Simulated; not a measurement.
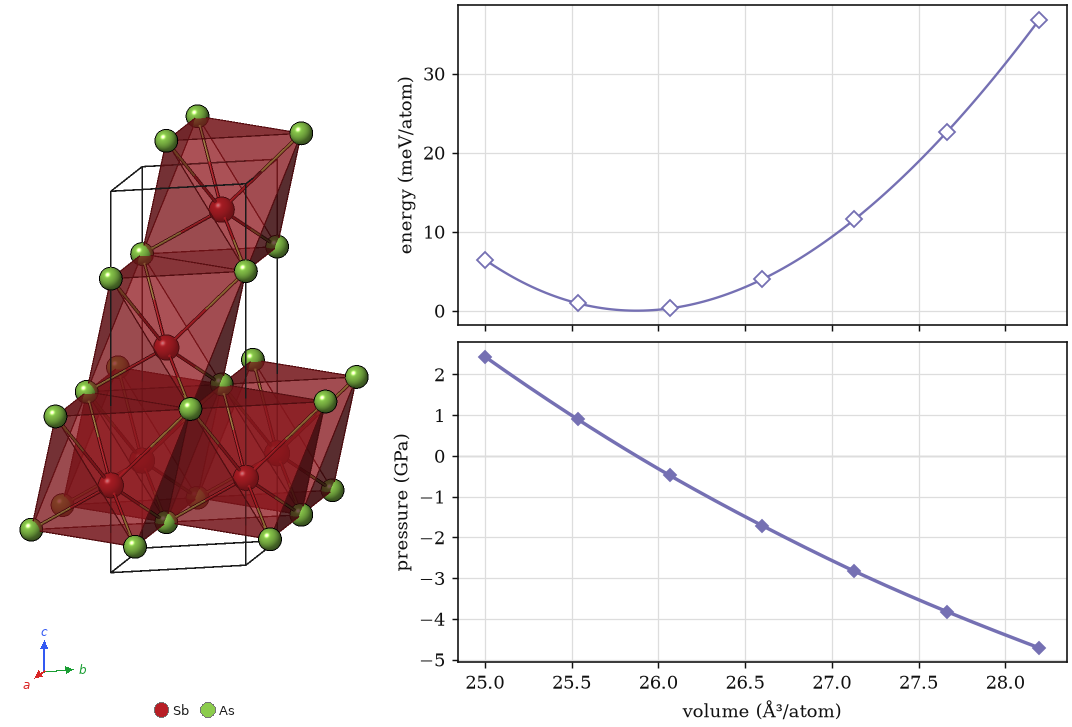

The picture above shows the energy and pressure against volume for SbAs, space group R3m (No. 160). The conventional cell is drawn beside the plot.

Cell as given: a = 4.396 Å, b = 4.396 Å, c = 4.396 Å, α = 55.09°, β = 55.09°, γ = 55.09°; 2 atoms.

Calculation: all-electron LAPW DFT, no spin polarisation; energies at scaled volumes of the given cell, shape and fractions fixed, counted from the fit's minimum, third-order Birch-Murnaghan fit. Level: PBEsol.

k mesh 8×8×8; occupations Fermi–Dirac; smearing width 0.05 eV; potentials all electron LAPW, scalar relativistic; program settings basis error eV/atom 0.0005.

### What equilibrium volume and bulk modulus follow from the curve?

A third-order Birch–Murnaghan fit gives V0 = 25.88 Å³/atom, B0 = 65.9 GPa and B′ = 4.3.

### What does the pressure do across the range?

It falls from 2.43 GPa at volume 25.00 Å³/atom to −4.71 GPa at 28.19 Å³/atom, and changes sign near 25.88 Å³/atom.

Limits of the calculation: shape and atomic fractions are frozen while scaling, which makes layered, chain and framework solids too stiff.

The computed values:

```tsv
volume (Å³/atom)	energy (meV/atom)	pressure (GPa)
25.00	6.42	2.43
25.53	0.94	0.90
26.07	0.29	-0.48
26.60	3.97	-1.71
27.13	11.55	-2.83
27.66	22.61	-3.82
28.19	36.81	-4.71
```

Run time: the PBEsol equation of state behind this (2 atoms in its input) took 4.3 min of wall time on one thread of Arm Neoverse V1. The host was shared with other jobs. The program was a development build.
